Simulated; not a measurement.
# HfBe2: structure types compared, part 4 of 4

Which of 3 starting structures gives the lowest energy for HfBe2? Each is relaxed alike.

DFT PBE, scalar-relativistic, plane waves, PAW.

### 11 Relaxing cell and atoms (candidate C)

Input file input.yaml:

```yaml
crystal:
  lattice:
    - [0.0, 3.4035017561, 3.4035017561]
    - [3.4035017561, 0.0, 3.4035017561]
    - [3.4035017561, 3.4035017561, 0.0]
  atoms:
    - { symbol: Hf, position: [0.0, 0.0, 0.0] }
    - { symbol: Hf, position: [0.25, 0.25, 0.25] }
    - { symbol: Be, position: [0.625, 0.625, 0.625] }
    - { symbol: Be, position: [0.125, 0.625, 0.625] }
    - { symbol: Be, position: [0.625, 0.625, 0.125] }
    - { symbol: Be, position: [0.625, 0.125, 0.625] }
basis:
  ecutwfc: 420
kpoints:
  mp_grid: { grid: [10, 10, 10] }
hamiltonian:
  xc: pbe
scf:
  occupations: { method: gaussian, width: 0.1 }
output:
  forces: true
  stress: true
  eigenvalues: true
relax:
  adjacent_minimum: "off"
  f_tol: 0.01
  max_steps: 80
  cell: { stress_tol: 0.05 }
```

The run is started by

```console
dft run input.yaml --threads 1 --pin off --max-ram 2560MiB --backend cpu --events-out ev --progress --plain --runs-dir out
```

The program printed:

```text
Warning: RAYON_NUM_THREADS=1 ignored (pool sized by the plan → 1); use --threads N
Engine: dft, x86_64-unknown-linux-gnu
Pseudopotentials: kind: paw
Pseudopotential: Hf, paw, valence charge 26, recommended cutoff 420 eV (normal), Hf.paw
Pseudopotential: Be, paw, valence charge 2, recommended cutoff 420 eV (normal), Be.paw
Functional definition: PBE
  parameter kappa = 0.804
  parameter beta = 0.06672455060314922
  exchange = pbe_x(kappa = kappa, mu = beta*pi^2/3)
  correlation = pbe_c(beta = beta)
Crystal: 6 atoms, lattice volume = 78.851 Å³
Basis set: ecut = 420 eV, 1471 PW (Γ), exchange–correlation on 72×72×72 points (8 copies of the dense FFT grid, shifted against one another)
Bands: 36, of which v1, the nominal top of the filled ones, is band 30 counted from 1 (29 counted from 0)
Symmetry: 48 space group operations
Space group: Fd-3m (ITA 227), of the structure as read, at distance tolerance 4.3e-5 Å
k-points: 47 of 1000
Non-local potential: Hf, projectors of the file, l = 0: 3, l = 1: 2, l = 2: 2, l = 3: 3
Non-local potential: Be, projectors of the file, l = 0: 2, l = 1: 2, l = 2: 1
PAW form: soft (Blöchl's): semilocal exchange-correlation on the pseudo side does not see the compensation charge
PAW one-centre angular grid: Hf, 590 points (default); XC on 64 Gauss nodes
PAW one-centre angular grid: Be, 110 points (default); XC on 64 Gauss nodes
Initial density: superposition of atomic densities (neutral atoms: chi_scale 0, normalization atom), corrected by the library's trained network
Initial wavefunctions: pseudopotential atomic-orbital guess
Functional: x = pbe(κ = 0.804, μ = 0.2195149727645171), c = pbe(β = 0.06672455060314922)
SCF iter   1: F=—  HF=-31814.159867 eV  |F-HF|=—  |Δ(HF+E_count)|=         —  Δρ=3.25e-3  dr2=6.95e-3  ethr=1.77e-3  ⟨swp⟩=6.2  Hψ=6388  notcnv=0
preconditioner: auto → Kerker (q_TF=auto, 2.607 Å⁻¹)  [metal: Δε(μ)=0.012 eV  Ē_g=15.375 eV  σ=0.100 eV  W_gap=0.07  n_scr=14 (ndim 8)  ℏωp=31.3 eV  f_vac=0.000  D(μ)=6.00/eV (n_scr^D=64)]
SCF iter   2: F=—  HF=-31814.159085 eV  |F-HF|=—  |Δ(HF+E_count)|=   7.81e-4  Δρ=2.11e-3  dr2=2.99e-3  ethr=1.16e-5  ⟨swp⟩=1.2  Hψ=2076  notcnv=0
SCF iter   3: F=—  HF=-31814.158761 eV  |F-HF|=—  |Δ(HF+E_count)|=   3.24e-4  Δρ=3.17e-4  dr2=9.00e-5  ethr=4.98e-6  ⟨swp⟩=3.0  Hψ=2768  notcnv=0
SCF iter   4: F=—  HF=-31814.158661 eV  |F-HF|=—  |Δ(HF+E_count)|=   1.01e-4  Δρ=2.43e-4  dr2=8.54e-5  ethr=1.50e-7  ⟨swp⟩=2.1  Hψ=3092  notcnv=0
SCF iter   5: F=—  HF=-31814.158676 eV  |F-HF|=—  |Δ(HF+E_count)|=   1.58e-5  Δρ=8.46e-5  dr2=5.59e-6  ethr=1.42e-7  ⟨swp⟩=2.0  Hψ=2075  notcnv=0
SCF iter   6: F=—  HF=-31814.158674 eV  |F-HF|=—  |Δ(HF+E_count)|=   2.37e-6  Δρ=2.87e-5  dr2=6.45e-7  ethr=9.31e-9  ⟨swp⟩=2.0  Hψ=2314  notcnv=0
SCF iter   7: F=-31814.158674 eV  HF=-31814.158674 eV  |F-HF|=1.90e-8  |Δ(HF+E_count)|=   5.11e-8  Δρ=6.60e-6  dr2=3.30e-8  ethr=1.67e-10  ⟨swp⟩=6.5  Hψ=8124  notcnv=0
SCF 1 converged in 7 iterations: F = -31814.158674 eV  dr2 = 3.30e-8
relax step   1: F+E_penalty+E_count = -31814.15867384 eV  Δ(F+E_penalty+E_count) = +0.000e0 eV  max|allowed force component| = 8.481e-18 eV/Å  Δτ_max = 0.0000 Å  P = -3.288 GPa  Ω = 78.851 Å³  (7 SCF iters, dr2 threshold 1.00e-7 eV, accepted)
Crystal: 6 atoms, lattice volume = 74.136 Å³
Basis set: ecut = 420 eV, 1459 PW (Γ), exchange–correlation on 72×72×72 points (8 copies of the dense FFT grid, shifted against one another)
Initial density: handed on by an earlier stage of this run
Initial wavefunctions: those handed on with the density
iter 1 solved again at ethr=5.07e-5 eV; its pass at ethr=3.10e-3 eV (dr2=3.04e-2 eV) is discarded
SCF iter   1: F=—  HF=-31814.164473 eV  |F-HF|=—  |Δ(HF+E_count)|=         —  Δρ=4.24e-3  dr2=3.13e-2  ethr=5.07e-5  ⟨swp⟩=1.0  Hψ=8011  notcnv=0
preconditioner: auto → Kerker (q_TF=auto, 2.634 Å⁻¹)  [metal: Δε(μ)=0.003 eV  Ē_g=15.362 eV  σ=0.100 eV  W_gap=0.02  n_scr=14 (ndim 8)  ℏωp=32.3 eV  f_vac=0.000  D(μ)=4.93/eV (n_scr^D=58)]
SCF iter   2: F=—  HF=-31814.158110 eV  |F-HF|=—  |Δ(HF+E_count)|=   6.36e-3  Δρ=1.87e-3  dr2=6.03e-3  ethr=5.07e-5  ⟨swp⟩=2.4  Hψ=2285  notcnv=0
SCF iter   3: F=—  HF=-31814.156962 eV  |F-HF|=—  |Δ(HF+E_count)|=   1.15e-3  Δρ=6.77e-4  dr2=5.80e-4  ethr=1.00e-5  ⟨swp⟩=2.0  Hψ=2735  notcnv=0
SCF iter   4: F=—  HF=-31814.156643 eV  |F-HF|=—  |Δ(HF+E_count)|=   3.19e-4  Δρ=3.16e-4  dr2=6.36e-5  ethr=9.66e-7  ⟨swp⟩=2.0  Hψ=3115  notcnv=0
SCF iter   5: F=—  HF=-31814.156677 eV  |F-HF|=—  |Δ(HF+E_count)|=   3.40e-5  Δρ=3.30e-5  dr2=7.87e-7  ethr=1.06e-7  ⟨swp⟩=2.8  Hψ=3044  notcnv=0
SCF iter   6: F=—  HF=-31814.156681 eV  |F-HF|=—  |Δ(HF+E_count)|=   4.56e-6  Δρ=2.24e-5  dr2=3.79e-7  ethr=1.00e-9  ⟨swp⟩=7.1  Hψ=8376  notcnv=0
SCF iter   7: F=-31814.156681 eV  HF=-31814.156681 eV  |F-HF|=1.56e-9  |Δ(HF+E_count)|=   1.02e-8  Δρ=3.37e-6  dr2=4.76e-9  ethr=6.31e-10  ⟨swp⟩=4.8  Hψ=6572  notcnv=0
SCF 2 converged in 7 iterations: F = -31814.156681 eV  dr2 = 4.76e-9
relax step   2: F+E_penalty+E_count = -31814.15668113 eV  Δ(F+E_penalty+E_count) = +1.993e-3 eV  max|allowed force component| = 9.502e-17 eV/Å  Δτ_max = 0.0000 Å  P = +3.831 GPa  Ω = 74.136 Å³  energy of the carried Pulay correction = +1.242e-3 eV  (7 SCF iters, dr2 threshold 6.00e-7 eV, rejected (line search))
Crystal: 6 atoms, lattice volume = 76.601 Å³
iter 1 solved again at ethr=1.56e-5 eV; its pass at ethr=3.10e-3 eV (dr2=9.35e-3 eV) is discarded
SCF iter   1: F=—  HF=-31814.186101 eV  |F-HF|=—  |Δ(HF+E_count)|=         —  Δρ=2.30e-3  dr2=9.77e-3  ethr=1.56e-5  ⟨swp⟩=1.0  Hψ=8026  notcnv=0
preconditioner: auto → Kerker (q_TF=auto, 2.619 Å⁻¹)  [metal: Δε(μ)=0.017 eV  Ē_g=15.452 eV  σ=0.100 eV  W_gap=0.09  n_scr=14 (ndim 8)  ℏωp=31.7 eV  f_vac=0.000  D(μ)=5.51/eV (n_scr^D=58)]
SCF iter   2: F=—  HF=-31814.184164 eV  |F-HF|=—  |Δ(HF+E_count)|=   1.94e-3  Δρ=1.01e-3  dr2=1.87e-3  ethr=1.56e-5  ⟨swp⟩=2.5  Hψ=2365  notcnv=0
SCF iter   3: F=—  HF=-31814.183810 eV  |F-HF|=—  |Δ(HF+E_count)|=   3.55e-4  Δρ=3.66e-4  dr2=1.80e-4  ethr=3.12e-6  ⟨swp⟩=2.0  Hψ=2732  notcnv=0
SCF iter   4: F=—  HF=-31814.183711 eV  |F-HF|=—  |Δ(HF+E_count)|=   9.89e-5  Δρ=1.71e-4  dr2=1.95e-5  ethr=3.00e-7  ⟨swp⟩=2.0  Hψ=3117  notcnv=0
SCF iter   5: F=—  HF=-31814.183741 eV  |F-HF|=—  |Δ(HF+E_count)|=   2.98e-5  Δρ=2.05e-5  dr2=3.95e-7  ethr=3.26e-8  ⟨swp⟩=2.5  Hψ=3054  notcnv=0
SCF iter   6: F=—  HF=-31814.183746 eV  |F-HF|=—  |Δ(HF+E_count)|=   5.70e-6  Δρ=1.21e-5  dr2=1.17e-7  ethr=6.58e-10  ⟨swp⟩=2.0  Hψ=3115  notcnv=0
SCF iter   7: F=—  HF=-31814.183746 eV  |F-HF|=—  |Δ(HF+E_count)|=   4.12e-9  Δρ=1.94e-6  dr2=1.82e-9  ethr=1.95e-10  ⟨swp⟩=2.0  Hψ=3111  notcnv=0
SCF iter   8: F=—  HF=-31814.183746 eV  |F-HF|=—  |Δ(HF+E_count)|=  3.49e-10  Δρ=4.05e-7  dr2=1.25e-10  ethr=3.04e-12  ⟨swp⟩=2.5  Hψ=2625  notcnv=0
SCF iter   9: F=-31814.183746 eV  HF=-31814.183746 eV  |F-HF|=2.55e-11  |Δ(HF+E_count)|=  1.46e-11  Δρ=5.94e-8  dr2=3.00e-12  ethr=1.00e-12  ⟨swp⟩=5.0  Hψ=6350  notcnv=0
the search or the solves at the SCF's close seem to have found levels that the self-consistency loop had missed (the run counts 1). By its estimate they hold under 1e-12 electrons; where the run keeps them, the occupations were computed again with them
SCF 3 converged in 9 iterations: F = -31814.183746 eV  dr2 = 3.00e-12
relax step   3: F+E_penalty+E_count = -31814.18374623 eV  Δ(F+E_penalty+E_count) = -2.507e-2 eV  max|allowed force component| = 7.864e-17 eV/Å  Δτ_max = 0.0000 Å  P = -0.132 GPa  Ω = 76.601 Å³  energy of the carried Pulay correction = +5.832e-4 eV  (9 SCF iters, accepted)
Crystal: 6 atoms, lattice volume = 76.510 Å³
iter 1 solved again at ethr=1.90e-8 eV; its pass at ethr=3.10e-3 eV (dr2=1.14e-5 eV) is discarded
SCF iter   1: F=—  HF=-31814.183779 eV  |F-HF|=—  |Δ(HF+E_count)|=         —  Δρ=8.21e-5  dr2=1.24e-5  ethr=1.90e-8  ⟨swp⟩=2.0  Hψ=7800  notcnv=0
preconditioner: auto → Kerker (q_TF=auto, 2.620 Å⁻¹)  [metal: Δε(μ)=0.018 eV  Ē_g=15.410 eV  σ=0.100 eV  W_gap=0.10  n_scr=14 (ndim 8)  ℏωp=31.8 eV  f_vac=0.000  D(μ)=5.49/eV (n_scr^D=58)]
SCF iter   2: F=—  HF=-31814.183807 eV  |F-HF|=—  |Δ(HF+E_count)|=   2.78e-5  Δρ=3.61e-5  dr2=2.38e-6  ethr=1.90e-8  ⟨swp⟩=2.8  Hψ=2608  notcnv=0
SCF iter   3: F=—  HF=-31814.183806 eV  |F-HF|=—  |Δ(HF+E_count)|=   4.47e-7  Δρ=1.37e-5  dr2=2.48e-7  ethr=3.96e-9  ⟨swp⟩=2.0  Hψ=2733  notcnv=0
SCF iter   4: F=-31814.183806 eV  HF=-31814.183806 eV  |F-HF|=2.21e-9  |Δ(HF+E_count)|=   1.33e-7  Δρ=6.11e-6  dr2=2.52e-8  ethr=7.21e-11  ⟨swp⟩=5.1  Hψ=7081  notcnv=0
SCF 4 converged in 4 iterations: F = -31814.183806 eV  dr2 = 2.52e-8
relax step   4: F+E_penalty+E_count = -31814.18380619 eV  Δ(F+E_penalty+E_count) = -5.996e-5 eV  max|allowed force component| = 6.322e-17 eV/Å  Δτ_max = 0.0000 Å  P = +0.005 GPa  Ω = 76.510 Å³  energy of the carried Pulay correction = +6.071e-4 eV  (4 SCF iters, dr2 threshold 4.33e-8 eV, accepted)
Basis set: ecut = 420 eV, 1459 PW (Γ), exchange–correlation on 64×64×64 points (8 copies of the dense FFT grid, shifted against one another)
Initial wavefunctions: pseudopotential atomic-orbital guess (no wavefunctions were taken with the density)
iter 1 solved again at ethr=8.68e-8 eV; its pass at ethr=3.10e-3 eV (dr2=5.21e-5 eV) is discarded
SCF iter   1: F=—  HF=-31814.183142 eV  |F-HF|=—  |Δ(HF+E_count)|=         —  Δρ=3.19e-5  dr2=1.19e-7  ethr=8.68e-8  ⟨swp⟩=2.9  Hψ=10418  notcnv=0
preconditioner: auto → Kerker (q_TF=auto, 2.620 Å⁻¹)  [metal: Δε(μ)=0.018 eV  Ē_g=15.411 eV  σ=0.100 eV  W_gap=0.10  n_scr=14 (ndim 8)  ℏωp=31.8 eV  f_vac=0.000  D(μ)=5.49/eV (n_scr^D=58)]
SCF iter   2: F=—  HF=-31814.183226 eV  |F-HF|=—  |Δ(HF+E_count)|=   8.42e-5  Δρ=2.11e-5  dr2=1.61e-7  ethr=1.98e-10  ⟨swp⟩=3.1  Hψ=4011  notcnv=0
SCF iter   3: F=—  HF=-31814.183226 eV  |F-HF|=—  |Δ(HF+E_count)|=   2.15e-8  Δρ=1.27e-5  dr2=3.24e-8  ethr=1.98e-10  ⟨swp⟩=2.0  Hψ=3043  notcnv=0
SCF iter   4: F=—  HF=-31814.183226 eV  |F-HF|=—  |Δ(HF+E_count)|=   4.07e-8  Δρ=9.91e-7  dr2=3.72e-10  ethr=5.40e-11  ⟨swp⟩=2.6  Hψ=3170  notcnv=0
SCF iter   5: F=-31814.183226 eV  HF=-31814.183226 eV  |F-HF|=2.18e-11  |Δ(HF+E_count)|=  3.13e-10  Δρ=2.43e-7  dr2=2.80e-11  ethr=1.00e-12  ⟨swp⟩=5.4  Hψ=6715  notcnv=0
SCF 5 converged in 5 iterations: F = -31814.183226 eV  dr2 = 2.80e-11
relax step   5: F+E_penalty+E_count = -31814.18322588 eV  Δ(F+E_penalty+E_count) = +5.803e-4 eV  max|allowed force component| = 6.399e-17 eV/Å  Δτ_max = 0.0000 Å  P = +0.001 GPa  Ω = 76.510 Å³  stress off target by 1.35e-3 GPa  SCF on the basis re-selected at this cell (its energy is not comparable with the rows above)  (5 SCF iters)
basis re-selected at this cell: Δ(F+E_penalty+E_count) = +5.803e-4 eV, ΔP = -0.004 GPa vs the last step (what re-selecting the basis moved, of the pressure what is left beyond the Pulay correction that the steps carried, after the strain that the cell walked since its last selection, with what the two solves' SCF thresholds leave and, on support functions, any second-order correction that the steps lacked; it is no measure of the basis error at this ecutwfc). The dense FFT grid was sized anew with the basis: this SCF ran on 32×32×32 points, the steps before it on 36×36×36, so part of this shift can come from that change (see relax.cell in the input reference). This SCF's stress stands 1.35e-3 GPa from its target on what of the cell is left free (relax.cell.stress_tol is 5.00e-2 GPa) and its largest allowed force component is 6.40e-17 eV/Å (relax.f_tol is 1.00e-2 eV/Å): within both
SCF converged after 5 iterations
Free energy (F): -31814.183226 eV
Harris-Foulkes:  -31814.183226 eV  (|F-HF|=2.18e-11)
Internal energy: -31814.155775 eV  (E = F + TS)
E sigma→0 (E₀):  -31814.169501 eV
Entropy (-TS):   -0.027450 eV (-4.575 meV/atom)
Fermi energy:    14.294951 eV
--- Per-component energies (eV) ---
  E_band       = -106.585371
  E_kinetic    = 930.347681
  E_local      = -12952.319896  (includes V_loc(G=0)·N_el)
  E_nonlocal   = -2470.285408
  E_hartree    = 6082.069895
  E_xc         = -678.893022
  E_vxc        = -615.267822  (∫ρ·V_xc dr)
  E_paw        = -14094.572817  (= ΣΔE_a)
  E_vpaw       = 2836.800749  (= ΣTr[D̂ρ^β])
  E_aug_tail   = -0.000005  (compensation charges beyond the density's cutoff)
  E_ewald      = -8630.502203
  E_smearing   = -0.027450  (= −TS)
  E_closure    = 0.000000  (closes the sum)
  Σ components = -31814.183226   (vs F -31814.183226, Δ=0.00e0)
--- Forces (eV/Å), atoms counted from 1 ---
  atom   1  Hf     0.00000000     0.00000000    -0.00000000
  atom   2  Hf    -0.00000000    -0.00000000     0.00000000
  atom   3  Be    -0.00000000    -0.00000000     0.00000000
  atom   4  Be     0.00000000    -0.00000000    -0.00000000
  atom   5  Be    -0.00000000    -0.00000000    -0.00000000
  atom   6  Be     0.00000000    -0.00000000     0.00000000
  max |Σ_I F_I| component: 4.63e-18 eV/Å
--- Stress (GPa, compression-positive) ---
        0.001346      -0.000000      -0.000000
       -0.000000       0.001346      -0.000000
       -0.000000      -0.000000       0.001346
  P = ⅓ Tr σ = 0.0013 GPa (0.013 kbar)
--- Band table (eV; the first three rows and the last of 47) ---
  k-point 0: bands = ["-47.0238", "-46.9071", "-15.9270", "-15.9270", "-15.9270", "-15.4709", "-15.4709", "-15.4709", "2.9993", "3.0233", "3.0233", "3.0233", "3.0372", "3.0372", "3.0372", "3.0725", "3.0725", "3.0725", "3.0880", "3.0880", "3.0880", "3.0925", "5.7735", "11.9791", "11.9791", "12.0332", "12.4324", "12.4324", "12.4324", "13.4073", "13.4073", "13.4073", "17.9975", "19.6345", "19.6345", "20.1653"]
  k-point 1: bands = ["-47.0217", "-46.9092", "-15.9329", "-15.9329", "-15.9274", "-15.4719", "-15.4650", "-15.4650", "3.0003", "3.0228", "3.0228", "3.0234", "3.0368", "3.0392", "3.0392", "3.0709", "3.0709", "3.0722", "3.0875", "3.0875", "3.0879", "3.0920", "5.8847", "11.6553", "11.9379", "11.9379", "12.2011", "12.4604", "12.4604", "13.5325", "13.5325", "13.8608", "18.3241", "19.5378", "19.5378", "19.8615"]
  k-point 2: bands = ["-47.0158", "-46.9152", "-15.9476", "-15.9476", "-15.9284", "-15.4744", "-15.4501", "-15.4501", "3.0033", "3.0227", "3.0227", "3.0239", "3.0358", "3.0433", "3.0433", "3.0669", "3.0669", "3.0710", "3.0860", "3.0860", "3.0875", "3.0907", "6.2096", "10.8573", "11.8188", "11.8188", "11.9143", "12.6093", "12.6093", "13.8069", "13.8069", "14.5748", "18.6116", "19.1903", "19.2188", "19.2188"]
  k-point 46: bands = ["-46.9656", "-46.9656", "-16.0386", "-16.0386", "-15.7063", "-15.7063", "-15.3601", "-15.3601", "3.0193", "3.0193", "3.0324", "3.0324", "3.0404", "3.0404", "3.0534", "3.0534", "3.0653", "3.0653", "3.0734", "3.0734", "3.0846", "3.0846", "8.8510", "8.8510", "10.2680", "10.2680", "12.9571", "12.9571", "14.3516", "14.3516", "15.0162", "15.0162", "16.3790", "16.3790", "17.6459", "17.6459"]
--- Relaxed structure (4 steps of the walk, 3 accepted, 1 SCFs on fresh bases) ---
  F+E_penalty+E_count = -31814.18322588 eV   max|allowed force component| = 6.399e-17 eV/Å   (the final SCF, on the basis selected at the relaxed cell)
  cell:  # Å, volume = 76.5098 Å³
    - [-6.369215041119487e-34, 3.3694763072623877, 3.3694763072623877]
    - [3.3694763072623877, -7.308674259684613e-34, 3.3694763072623877]
    - [3.3694763072623877, 3.3694763072623877, 3.3438378965877316e-35]
  atoms:
    - { symbol: Hf, position: [1.2224843288298722e-35, -3.130812452387502e-35, 5.376843429213053e-35] }
    - { symbol: Hf, position: [0.25, 0.25, 0.25] }
    - { symbol: Be, position: [0.625, 0.625, 0.625] }
    - { symbol: Be, position: [0.125, 0.625, 0.625] }
    - { symbol: Be, position: [0.625, 0.625, 0.125] }
    - { symbol: Be, position: [0.625, 0.125, 0.625] }
```

Wall time 20 s (1 thread of Intel Xeon 6975P-C (Granite Rapids), shared host); peak memory 0.49 GiB.

The steps of the relaxation:

| step | energy from step 1 (eV/cell) | largest force component (eV/Å) | pressure (GPa) | volume (Å³) |
| --- | --- | --- | --- | --- |
| 1 | 0.0000 | 0.0000 | -3.29 | 78.85 |
| 2 | 0.0020 | 0.0000 | 3.83 | 74.14 |
| 3 | -0.0251 | 0.0000 | -0.13 | 76.60 |
| 4 | -0.0251 | 0.0000 | 0.00 | 76.51 |
| 5 | -0.0246 | 0.0000 | 0.00 | 76.51 |

Step 1 is the start. Step 5 repeats the geometry before it on a plane-wave basis chosen anew for that cell, so its energy need not be comparable with the rows above. Step 2 was tried and not accepted.

Lengths and angles in the start's conventional setting:

|  | before | after | change |
| --- | --- | --- | --- |
| a (Å) | 6.807 | 6.739 | -1.0 % |
| b (Å) | 6.807 | 6.739 | -1.0 % |
| c (Å) | 6.807 | 6.739 | -1.0 % |
| volume (Å³/atom) | 13.14 | 12.75 | -3.0 % |
| shortest distance (Å) | 2.407 | 2.383 | -1.0 % |
| space group (0.01 Å) | Fd-3m | Fd-3m | same |

The run keeps the 48 symmetry operations of the start, so it could not have lowered the symmetry.

### 12 Results

This closing draws on all 4 parts. Changes of volume or cell count from the first structure of part 1.

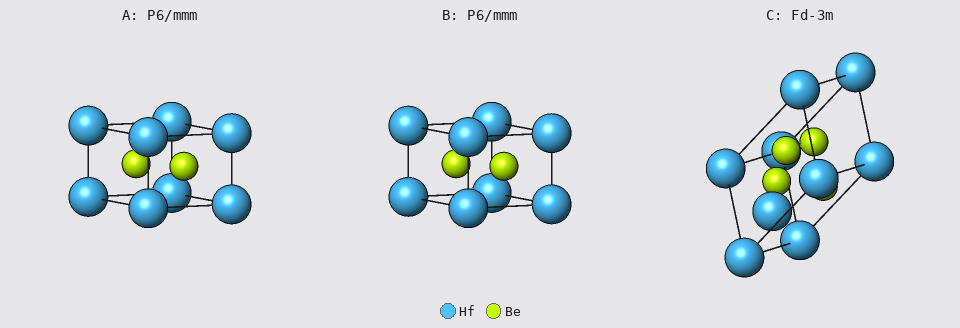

The relaxed structures, one cell each, at one scale.

Formation energies count from the elements, computed with the same settings in runs not shown here.

```
candidate                                                              start  space group at the end  atoms  volume (Å³/atom)  energy above the lowest (meV/atom)  gap on the mesh (eV)  formation energy (eV/atom)
        B                                         YCd2 type (P-3m1, No. 164)                  P6/mmm      3             13.12                                 0.0                  0.00                      -0.169
        A  structure listed in a database for this formula (P6/mmm, No. 191)                  P6/mmm      3             13.13                                 0.1                  0.00                      -0.169
        C                            cubic Laves (C15) type (Fd-3m, No. 227)                   Fd-3m      6             12.75                               105.0                  0.00                      -0.064
```

In words: B and A end within 0.1 meV/atom of each other in the same space group, most likely the same structure. Other structures, not tried here, may lie lower. Candidate B ended in another space group than at the start: P-3m1 to P6/mmm. With -0.17 eV/atom the lowest lies under the elements, which doesn't yet make it stable against other compounds of them. The runs treat Hf without spin-orbit coupling.
